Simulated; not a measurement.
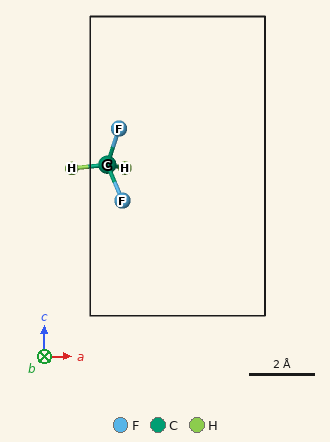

The structure (ball-and-stick view of the cell of the calculation, with the vacuum cut short, along the b axis).

**Single-point calculation of CH2F2**

- system: CH2F2 (molecule in a box, 5 atoms in the cell)
- method: DFT PBE+D3(BJ), scalar-relativistic, plane waves, PAW, no spin polarisation

The structure derives from an entry of the Crystallography Open Database. It belongs to a series of runs on one base structure; here: the molecular layer at its places in the relaxed adsorbed structure. Figures and captions count atoms from 1; the log counts them from 0 in places.

### The input
```yaml
crystal:
  lattice:
    - [6.2188310381, 0.0, 0.0]
    - [-3.1094155191, 5.3856656609, 0.0]
    - [0.0, 0.0, 27.9465460741]
  atoms:
    - { symbol: F, position: [1.1644238052, 0.3314301192, 0.7178543959] }
    - { symbol: C, position: [1.0977074171, 0.404117471, 0.6779918916] }
    - { symbol: F, position: [1.1843320402, 0.3160472706, 0.6384568981] }
    - { symbol: H, position: [1.198355882, 0.6078102642, 0.6743618317] }
    - { symbol: H, position: [0.8943707654, 0.3084480784, 0.6739240956] }
basis:
  ecutwfc: 420
kpoints:
  mp_grid: { grid: [3, 3, 1] }
hamiltonian:
  xc: pbe
  dispersion: d3bj
scf:
  occupations: { method: gaussian, width: 0.05 }
output:
  forces: true
  eigenvalues: true
  write_density: true
  volumetric_format: npy
efield:
  axis: 3
  dipole_correction: true
  ramp_width: 0.04
```

Launched with:
```bash
dft run input.yaml --threads 4 --pin off --max-ram 10240MiB --backend cpu --events-out ev --progress --plain --runs-dir out
```

### Log
```
Engine: dft, x86_64-unknown-linux-gnu
Pseudopotentials: kind: paw
Pseudopotential: F, paw, valence charge 7, recommended cutoff 420 eV (normal), F.paw
Pseudopotential: C, paw, valence charge 4, recommended cutoff 420 eV (normal), C.paw
Pseudopotential: H, paw, valence charge 1, recommended cutoff 420 eV (normal), H.paw
Functional definition: PBE
  parameter kappa = 0.804
  parameter beta = 0.06672455060314922
  exchange = pbe_x(kappa = kappa, mu = beta*pi^2/3)
  correlation = pbe_c(beta = beta)
Crystal: 5 atoms, lattice volume = 936.001 Å³
Basis set: ecut = 420 eV, 18303 PW (Γ), exchange–correlation on 90×90×384 points (8 copies of the dense FFT grid, shifted against one another)
Bands: 15, of which v1, the nominal top of the filled ones, is band 10 counted from 1 (9 counted from 0)
Symmetry: 1 space group operations
Space group: P1 (ITA 1), of the structure as read, at distance tolerance 9.8e-5 Å
k-points: 5 of 9 (time reversal used)
Non-local potential: F, projectors of the file, l = 0: 2, l = 1: 2, l = 2: 1
Non-local potential: C, projectors of the file, l = 0: 2, l = 1: 2, l = 2: 1
Non-local potential: H, projectors of the file, l = 0: 2, l = 1: 1
PAW form: soft (Blöchl's): semilocal exchange-correlation on the pseudo side does not see the compensation charge
PAW one-centre angular grid: F, 110 points (default); XC on 64 Gauss nodes
PAW one-centre angular grid: C, 110 points (default); XC on 64 Gauss nodes
PAW one-centre angular grid: H, 110 points (default); XC on 64 Gauss nodes
Initial density: superposition of atomic densities (neutral atoms: chi_scale 0, normalization atom), corrected by the library's trained network
Initial wavefunctions: pseudopotential atomic-orbital guess
Functional: x = pbe(κ = 0.804, μ = 0.2195149727645171), c = pbe(β = 0.06672455060314922)
SCF iter   1: F=—  HF=-1898.719718 eV  |F-HF|=—  |Δ(HF+E_count)|=         —  Δρ=1.95e-3  dr2=4.44e-2  ethr=1.77e-3  p=0.065 e·Å  D=1.26e-2 V/Å  ΔV_dip=-0.35 eV  dr2_dipole=2.06e-6  V_vac-E_F(+/−)=5.03/5.38 eV  ⟨swp⟩=7.4  Hψ=557  notcnv=0
efield: sawtooth ramp at fractional position 0.1582 (placed from the atoms, in the widest stretch of the axis that holds none; the zero of the levels goes with the place), width 0.0400; the density the first Hamiltonian is built on has a dipole p = 0.065 e·Å; the dipole correction subtracts the counter field D = 1.26e-2 V/Å, which shifts the + side's vacuum level by -0.35 eV against the − side's; the planar-averaged density in the ramp window peaks in size at 5.8e-7 e/Å³
preconditioner: auto → Resta (q_TF=auto, 1.437 Å⁻¹)  ε∞=1.2  [insulator: Δε(μ)=7.245 eV  Ē_g=12.304 eV  σ=0.050 eV  W_gap=1.00  n_scr=54 (ndim 8)  ℏωp=4.9 eV  f_vac=0.884  D(μ)=0.00/eV (n_scr^D=0)  ε∞_Penn≈1.2  vacuum switching on, ρ_ref=1.1e-2 e/Å³]
SCF iter   2: F=—  HF=-1898.709961 eV  |F-HF|=—  |Δ(HF+E_count)|=   9.76e-3  Δρ=1.37e-3  dr2=9.33e-3  ethr=2.22e-4  p=0.063 e·Å  D=1.21e-2 V/Å  ΔV_dip=-0.34 eV  dr2_dipole=1.15e-5  V_vac-E_F(+/−)=4.85/5.19 eV  ⟨swp⟩=3.6  Hψ=222  notcnv=0  defer=5
SCF iter   3: F=—  HF=-1898.708623 eV  |F-HF|=—  |Δ(HF+E_count)|=   1.34e-3  Δρ=3.31e-4  dr2=1.19e-3  ethr=4.67e-5  p=0.059 e·Å  D=1.14e-2 V/Å  ΔV_dip=-0.32 eV  dr2_dipole=2.93e-8  V_vac-E_F(+/−)=4.85/5.17 eV  ⟨swp⟩=2.0  Hψ=131  notcnv=0  defer=5
SCF iter   4: F=—  HF=-1898.709216 eV  |F-HF|=—  |Δ(HF+E_count)|=   5.92e-4  Δρ=1.41e-4  dr2=1.84e-4  ethr=5.94e-6  p=0.058 e·Å  D=1.12e-2 V/Å  ΔV_dip=-0.31 eV  dr2_dipole=7.17e-7  V_vac-E_F(+/−)=4.82/5.13 eV  ⟨swp⟩=2.0  Hψ=115  notcnv=0  defer=5
SCF iter   5: F=—  HF=-1898.709399 eV  |F-HF|=—  |Δ(HF+E_count)|=   1.84e-4  Δρ=4.64e-5  dr2=1.42e-5  ethr=9.18e-7  p=0.057 e·Å  D=1.10e-2 V/Å  ΔV_dip=-0.31 eV  dr2_dipole=5.64e-8  V_vac-E_F(+/−)=4.80/5.11 eV  ⟨swp⟩=2.0  Hψ=127  notcnv=0  defer=5
SCF iter   6: F=—  HF=-1898.709488 eV  |F-HF|=—  |Δ(HF+E_count)|=   8.82e-5  Δρ=1.23e-5  dr2=8.91e-7  ethr=7.09e-8  p=0.057 e·Å  D=1.10e-2 V/Å  ΔV_dip=-0.31 eV  dr2_dipole=8.88e-11  V_vac-E_F(+/−)=4.79/5.10 eV  ⟨swp⟩=2.0  Hψ=114  notcnv=0  defer=5
SCF iter   7: F=-1898.709490 eV  HF=-1898.709490 eV  |F-HF|=8.25e-8  |Δ(HF+E_count)|=   2.72e-6  Δρ=3.23e-6  dr2=5.29e-8  ethr=5.00e-10  p=0.057 e·Å  D=1.10e-2 V/Å  ΔV_dip=-0.31 eV  dr2_dipole=4.65e-11  V_vac-E_F(+/−)=4.79/5.10 eV  ⟨swp⟩=13.4  Hψ=517  notcnv=0
SCF 1 converged in 7 iterations: F = -1898.709490 eV  dr2 = 5.29e-8
  greatest PAW one-centre occupation: 0.932 electrons in one spin orbital (limit 2), on the F atom at site 0 (counted from 0), in its partial waves of l = 0
SCF converged after 7 iterations
Free energy (F): -1898.709490 eV
Harris-Foulkes:  -1898.709490 eV  (|F-HF|=8.25e-8)
Internal energy: -1898.709490 eV  (E = F + TS)
E sigma→0 (E₀):  -1898.709490 eV
Fermi energy:    -4.557969 eV
Dipole field:    D = 0.010998 V/Å  (p = 0.056892 e·Å, saw-weighted, corrected)
Work function:   Φ+ = 4.7905 eV   Φ− = 5.0979 eV
Levels:          The Fermi level and band energies are counted from a zero that moves with the ramp; work functions are not
--- Per-component energies (eV) ---
  E_band       = -308.574679
  E_kinetic    = 526.095518
  E_local      = -6598.833660  (includes V_loc(G=0)·N_el)
  E_nonlocal   = 176.514294
  E_hartree    = 3005.378387
  E_xc         = -223.024476
  E_vxc        = -283.782981  (∫ρ·V_xc dr)
  E_paw        = -500.695033  (= ΣΔE_a)
  E_vpaw       = -139.324322  (= ΣTr[D̂ρ^β])
  E_aug_tail   = 0.001357  (compensation charges beyond the density's cutoff)
  E_efield     = 0.000313  (sawtooth field / dipole correction)
  E_vefield    = 0.003294  (∫n·V_field dr)
  E_ewald      = 1715.899929
  E_disp       = -0.046120  (pairwise vdW)
  E_smearing   = -0.000000  (= −TS)
  E_closure    = 0.000000  (closes the sum)
  Σ components = -1898.709490   (vs F -1898.709490, Δ=0.00e0)
--- Forces (eV/Å), atoms counted from 1 ---
  atom   1  F     -0.05370680     0.03385845     0.55023829
  atom   2  C      1.05993949    -0.61761968    -1.96105681
  atom   3  F     -0.90291998     0.52720526     1.00705114
  atom   4  H     -0.14542653    -0.13273254     0.20545399
  atom   5  H      0.04234501     0.18915154     0.19838840
  max |Σ_I F_I| component: 2.31e-4 eV/Å
--- Band table (eV; the first three rows and the last of 5) ---
  k-point 0: bands = ["-31.4033", "-29.2766", "-17.4410", "-13.3610", "-13.2302", "-12.8196", "-9.8426", "-9.7056", "-9.0830", "-8.1328", "-0.9973", "-0.3391", "0.3388", "0.6591", "0.7830"]
  k-point 1: bands = ["-31.4033", "-29.2766", "-17.4414", "-13.3607", "-13.2370", "-12.8198", "-9.8324", "-9.7083", "-9.0817", "-8.1338", "-0.4692", "0.0862", "0.8767", "1.0237", "1.1867"]
  k-point 2: bands = ["-31.4033", "-29.2766", "-17.4413", "-13.3607", "-13.2373", "-12.8197", "-9.8326", "-9.7084", "-9.0816", "-8.1331", "-0.4658", "0.0854", "0.8772", "1.0264", "1.1908"]
  k-point 4: bands = ["-31.4033", "-29.2766", "-17.4430", "-13.3622", "-13.2337", "-12.8208", "-9.8264", "-9.7070", "-9.0810", "-8.1189", "-0.6539", "0.1082", "0.4870", "0.9093", "1.1936"]
```

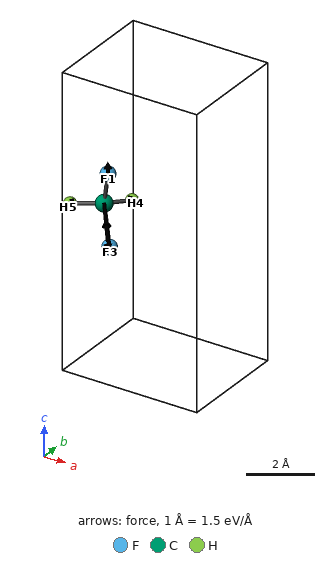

Forces on the atoms as black arrows (ball-and-stick view of the cell of the calculation, with the vacuum cut short, seen slightly off an axis; atoms are numbered from 1 in the order of the input). The largest act on C2 (2.31 eV/Å); F3 (1.45 eV/Å). The geometry is not a stationary point of this energy.

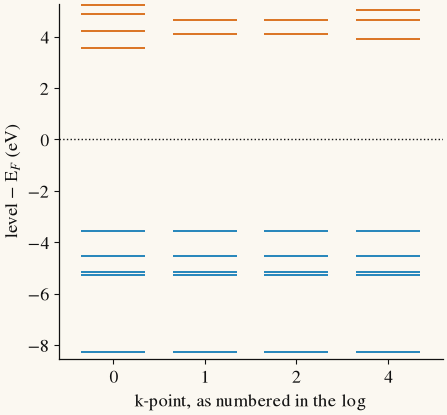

Kohn–Sham levels near the Fermi level (dotted) at the few k-points that the log prints; levels within 0.02 eV of each other stand side by side. Among these points the highest filled and lowest empty levels are 7.12 eV apart, which is the gap on the mesh.

### Key numbers

| quantity | value |
| --- | --- |
| outcome | converged |
| electrons treated | 20 |
| free energy | −1898.7095 eV |
| Fermi energy | −4.558 eV |
| gap on the k-point mesh | 7.12 eV |
| largest force (length of the vector) | 2.313 eV/Å |
| hardware | 4 threads of Intel Xeon @ 2.50GHz (Skylake/Cascade Lake), 12 GiB of memory available, shared host |
| wall time | 4.4 s (CPU time 16 s) |
| peak memory | 1 GiB |
